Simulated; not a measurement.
Single-point calculation of InP$_{3}$

InP$_{3}$ (8 atoms in the cell), computed with DFT LDA, scalar-relativistic, plane waves, PAW, no spin polarisation.

The structure derives from an entry of the Crystallography Open Database. It belongs to a series of runs on one base structure; here: all atoms moved at random, sigma 0.15 A a component, cell strained at random, sigma 0.03. Figures and captions count atoms from 1; the log counts them from 0 in places.

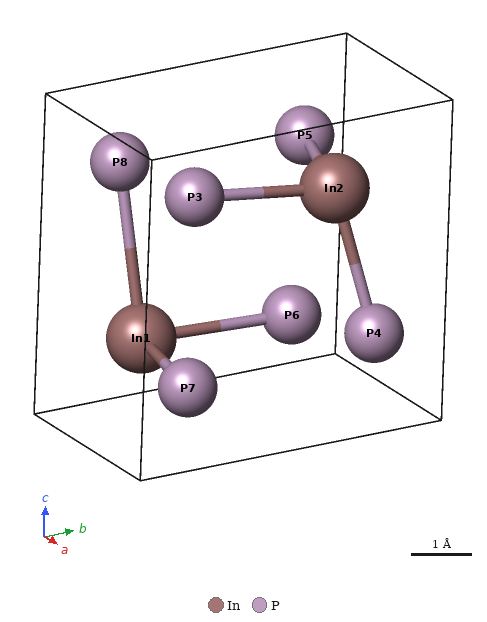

Fig. 1: The structure as given in the input (ball-and-stick view of the cell of the calculation, seen slightly off an axis; atoms are numbered from 1 in the order of the input). An atom can appear more than once, as a periodic image.

The input:
```yaml
crystal:
  lattice:
    - [3.5478241332, 1.9933194232, 3.2926956183]
    - [-3.560155845, 1.8978569073, 3.3693546675]
    - [-0.0888388198, -4.3324779513, 3.6206098018]
  atoms:
    - { symbol: In, position: [0.2807874302, 0.2475285884, 0.2483553516] }
    - { symbol: In, position: [0.7232147024, 0.7149685846, 0.7206655705] }
    - { symbol: P, position: [0.7730758484, 0.2298566843, 0.7944607229] }
    - { symbol: P, position: [0.822090313, 0.8289556819, 0.2674951282] }
    - { symbol: P, position: [0.2353119872, 0.7856395237, 0.7712938369] }
    - { symbol: P, position: [0.2251490397, 0.767364028, 0.2125225487] }
    - { symbol: P, position: [0.7797917535, 0.2272685364, 0.2022062636] }
    - { symbol: P, position: [0.1605789255, 0.1984183727, 0.7830005776] }
basis:
  ecutwfc: 420
kpoints:
  mp_grid: { grid: [6, 6, 6] }
hamiltonian:
  xc: lda
scf:
  occupations: { method: gaussian, width: 0.15 }
output:
  forces: true
  stress: true
  eigenvalues: true
  write_density: true
  write_potential: true
  elf: true
  volumetric_format: npy
```

Command:
```bash
dft run input.yaml --threads 2 --pin off --max-ram 5120MiB --backend cpu --events-out ev --progress --plain --runs-dir out
```

Log:
```
Engine: dft, x86_64-unknown-linux-gnu
Pseudopotentials: kind: paw
Pseudopotential: In, paw, valence charge 13, recommended cutoff 420 eV (normal), In.paw
Pseudopotential: P, paw, valence charge 5, recommended cutoff 420 eV (normal), P.paw
Functional definition: SPW92
  exchange = slater_x
  correlation = pw_c
Crystal: 8 atoms, lattice volume = 152.608 Å³
Basis set: ecut = 420 eV, 2971 PW (Γ)
Bands: 36, of which v1, the nominal top of the filled ones, is band 28 counted from 1 (27 counted from 0)
Symmetry: 1 space group operations
Space group: P1 (ITA 1), of the structure as read, at distance tolerance 5.3e-5 Å
k-points: 112 of 216 (time reversal used)
Non-local potential: In, projectors of the file, l = 0: 2, l = 1: 2, l = 2: 2, l = 3: 2
Non-local potential: P, projectors of the file, l = 0: 2, l = 1: 2, l = 2: 2
PAW form: soft (Blöchl's): semilocal exchange-correlation on the pseudo side does not see the compensation charge
PAW frozen core: In, regenerated for the run's functional, and the local potential with it (the file was generated under x = pbe(κ = 0.804, μ = 0.2195149727645171), c = pbe(β = 0.06672455060314922))
PAW frozen core: P, regenerated for the run's functional, and the local potential with it (the file was generated under x = pbe(κ = 0.804, μ = 0.2195149727645171), c = pbe(β = 0.06672455060314922))
PAW one-centre angular grid: In, 590 points (default); XC on 64 Gauss nodes
PAW one-centre angular grid: P, 110 points (default); XC on 64 Gauss nodes
Initial density: superposition of atomic densities (neutral atoms: chi_scale 0, normalization atom), corrected by the library's trained network
Initial wavefunctions: pseudopotential atomic-orbital guess
Functional: x = slater, c = lda
SCF iter   1: F=—  HF=-15269.295774 eV  |F-HF|=—  |Δ(HF+E_count)|=         —  Δρ=7.53e-3  dr2=7.78e-2  ethr=1.77e-3  ⟨swp⟩=9.5  Hψ=22611  notcnv=0
preconditioner: auto → Kerker (q_TF=auto, 2.308 Å⁻¹)  [metal: Δε(μ)=0.003 eV  Ē_g=11.631 eV  σ=0.150 eV  W_gap=0.01  n_scr=28 (ndim 8)  ℏωp=22.5 eV  f_vac=0.000  D(μ)=2.16/eV (n_scr^D=10)]
SCF iter   2: F=—  HF=-15269.282943 eV  |F-HF|=—  |Δ(HF+E_count)|=   1.28e-2  Δρ=4.15e-3  dr2=2.86e-2  ethr=1.39e-4  ⟨swp⟩=2.2  Hψ=6403  notcnv=0
SCF iter   3: F=—  HF=-15269.274579 eV  |F-HF|=—  |Δ(HF+E_count)|=   8.36e-3  Δρ=5.56e-4  dr2=9.83e-4  ethr=5.10e-5  ⟨swp⟩=2.7  Hψ=6720  notcnv=0
SCF iter   4: F=—  HF=-15269.274336 eV  |F-HF|=—  |Δ(HF+E_count)|=   2.43e-4  Δρ=1.91e-4  dr2=1.38e-4  ethr=1.76e-6  ⟨swp⟩=2.2  Hψ=5171  notcnv=0
SCF iter   5: F=—  HF=-15269.274307 eV  |F-HF|=—  |Δ(HF+E_count)|=   2.87e-5  Δρ=4.99e-5  dr2=7.67e-6  ethr=2.46e-7  ⟨swp⟩=2.0  Hψ=5177  notcnv=0
SCF iter   6: F=—  HF=-15269.274306 eV  |F-HF|=—  |Δ(HF+E_count)|=   9.30e-7  Δρ=1.55e-5  dr2=1.21e-6  ethr=1.37e-8  ⟨swp⟩=2.2  Hψ=5650  notcnv=0
SCF iter   7: F=—  HF=-15269.274306 eV  |F-HF|=—  |Δ(HF+E_count)|=   2.09e-7  Δρ=5.78e-6  dr2=1.18e-7  ethr=2.16e-9  ⟨swp⟩=2.1  Hψ=5322  notcnv=0
SCF iter   8: F=-15269.274306 eV  HF=-15269.274306 eV  |F-HF|=4.92e-9  |Δ(HF+E_count)|=   2.37e-8  Δρ=1.77e-6  dr2=9.89e-9  ethr=1.79e-10  ⟨swp⟩=18.2  Hψ=33920  notcnv=0
SCF 1 converged in 8 iterations: F = -15269.274306 eV  dr2 = 9.89e-9
  greatest PAW one-centre occupation: 0.983 electrons in one spin orbital (limit 2), on the In atom at site 0 (counted from 0), in its partial waves of l = 2
```

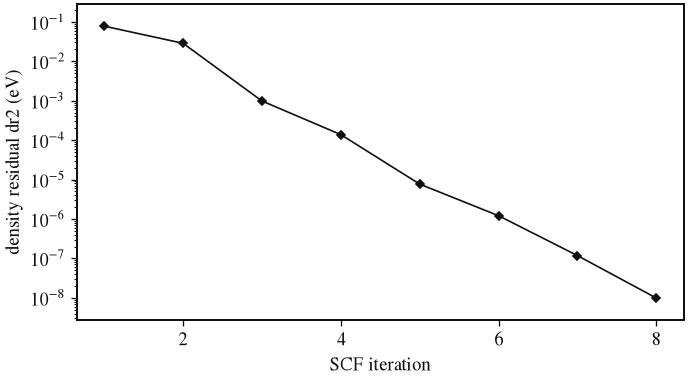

Fig. 2: Convergence of the self-consistent field: density residual dr2 against the SCF iteration. The residual falls at every step.

```
SCF converged after 8 iterations
Free energy (F): -15269.274306 eV
Harris-Foulkes:  -15269.274306 eV  (|F-HF|=4.92e-9)
Internal energy: -15269.249761 eV  (E = F + TS)
E sigma→0 (E₀):  -15269.262033 eV
Entropy (-TS):   -0.024545 eV (-3.068 meV/atom)
Fermi energy:    9.077596 eV
--- Per-component energies (eV) ---
  E_band       = -3.726751
  E_kinetic    = 920.208133
  E_local      = -2861.279350  (includes V_loc(G=0)·N_el)
  E_nonlocal   = 954.164461
  E_hartree    = 1106.160292
  E_xc         = -797.994149
  E_vxc        = -572.408667  (∫ρ·V_xc dr)
  E_paw        = -11271.625049  (= ΣΔE_a)
  E_vpaw       = -656.732869  (= ΣTr[D̂ρ^β])
  E_aug_tail   = 0.000070  (compensation charges beyond the density's cutoff)
  E_ewald      = -3320.157352
  E_core_change = 1.273182  (= ΣΔE_core)
  E_smearing   = -0.024545  (= −TS)
  E_closure    = -0.000000  (closes the sum)
  Σ components = -15269.274306   (vs F -15269.274306, Δ=0.00e0)
--- Forces (eV/Å), atoms counted from 1 ---
  atom   1  In    -0.48818361    -0.22497689     1.26498015
  atom   2  In    -0.21870552     0.16555775     0.44848144
  atom   3  P     -1.55391051    -1.31336272    -0.71279395
  atom   4  P      0.63191735    -1.03444968    -1.63503528
  atom   5  P     -0.17112771    -1.13453346     0.71525395
  atom   6  P      1.45320739     0.40274024    -0.72211628
  atom   7  P     -1.74207038     0.39293205    -0.20842818
  atom   8  P      2.08887302     2.74609479     0.84967039
  max |Σ_I F_I| component: 1.22e-5 eV/Å
--- Stress (GPa, compression-positive) ---
       11.853993       0.143242       2.386198
        0.143242       3.604219       8.015809
        2.386198       8.015809       0.180414
  P = ⅓ Tr σ = 5.2129 GPa (52.129 kbar)
--- Band table (eV; the first three rows and the last of 112) ---
  k-point 0: bands = ["-6.1945", "-5.8624", "-5.8404", "-5.7271", "-5.5914", "-5.5586", "-5.5516", "-5.5388", "-5.4985", "-5.4863", "-5.4730", "-3.4109", "-2.4492", "0.0406", "0.5543", "0.6887", "2.0065", "3.0595", "3.6605", "4.4531", "4.6468", "4.8983", "5.6121", "6.0863", "6.3637", "7.0890", "7.7918", "8.2030", "8.2418", "9.2488", "10.6471", "11.0153", "11.4565", "12.1007", "12.8822", "13.4374"]
  k-point 1: bands = ["-6.1803", "-5.8633", "-5.7872", "-5.7325", "-5.5844", "-5.5565", "-5.5485", "-5.5384", "-5.5001", "-5.4782", "-5.4580", "-3.6213", "-2.4135", "-0.0727", "0.3446", "0.9179", "2.3789", "3.0218", "3.6461", "4.3515", "4.5526", "5.3049", "5.5666", "5.9179", "6.3043", "7.0969", "7.6068", "7.8709", "8.5010", "9.5865", "10.9438", "11.1198", "11.5627", "11.8749", "12.5612", "13.0013"]
  k-point 2: bands = ["-6.1580", "-5.8417", "-5.7600", "-5.7040", "-5.5761", "-5.5520", "-5.5406", "-5.5367", "-5.5033", "-5.4804", "-5.3242", "-4.0762", "-2.3406", "-0.2868", "0.2336", "1.0805", "2.9411", "3.1022", "3.9267", "4.0803", "4.2988", "5.3050", "6.0490", "6.1383", "6.3840", "6.5430", "7.3014", "7.5767", "8.5832", "10.0796", "10.7407", "11.0639", "11.3004", "12.2066", "13.0535", "13.3730"]
  k-point 111: bands = ["-5.9226", "-5.7323", "-5.6901", "-5.6520", "-5.5899", "-5.5664", "-5.5511", "-5.5376", "-5.5305", "-5.4942", "-4.8761", "-3.7186", "-2.9798", "-1.4349", "-0.3696", "-0.1085", "1.1371", "1.7057", "5.0052", "5.5542", "5.6422", "6.7988", "6.8826", "7.3537", "8.5855", "8.6864", "8.8750", "9.1965", "9.6166", "9.7901", "10.3650", "10.7046", "10.8148", "11.1644", "11.6165", "11.7744"]
```

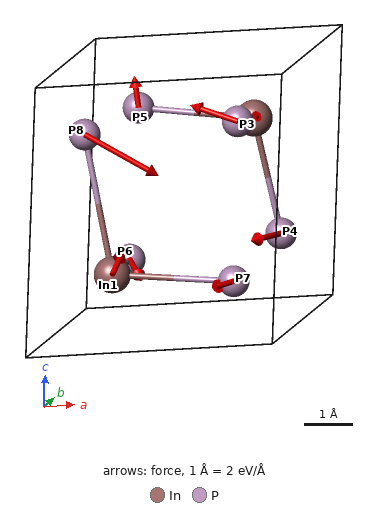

Fig. 3: Forces on the atoms as red arrows (ball-and-stick view of the cell of the calculation, seen slightly off an axis; atoms are numbered from 1 in the order of the input). The largest act on P8 (3.55 eV/Å); P3 (2.16 eV/Å); P4 (2.04 eV/Å); P7 (1.80 eV/Å), among others. The geometry is not a stationary point of this energy.

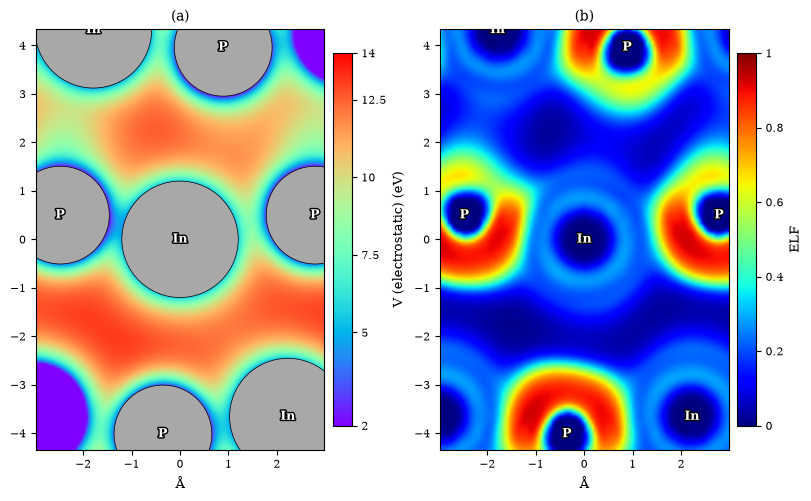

Fig. 4: (a) electrostatic potential (local pseudopotential plus Hartree) felt by an electron; (b) electron localisation function on the (101̄) plane of the conventional cell. Grey discs, where drawn, cover atomic cores. The section cuts through In and P sites. In–P (2.52 Å): the ELF is about 0.50 at the midpoint. In–P (2.60 Å): the ELF is about 0.45 at the midpoint. Outside the cores the potential energy rises away from the atoms and is highest about 2.2 Å from the nearest atoms; outside the discs it spans about 11 eV, and its zero is arbitrary. Core electrons are frozen (PAW), so the fields are smoothed inside the atomic spheres.

Key numbers:

```tsv
quantity	value
outcome	converged
space group (tolerance 0.01 Å)	P1 (1)
electrons treated	56
free energy	−15269.2743 eV
Fermi energy	9.078 eV
gap on the k-point mesh	none (metallic)
pressure	5.21 GPa
largest force (length of the vector)	3.553 eV/Å
hardware	2 threads of AMD EPYC (Zen 5), 32 GiB of memory available, shared host
wall time	16 s (CPU time 31 s)
peak memory	0.72 GiB
```
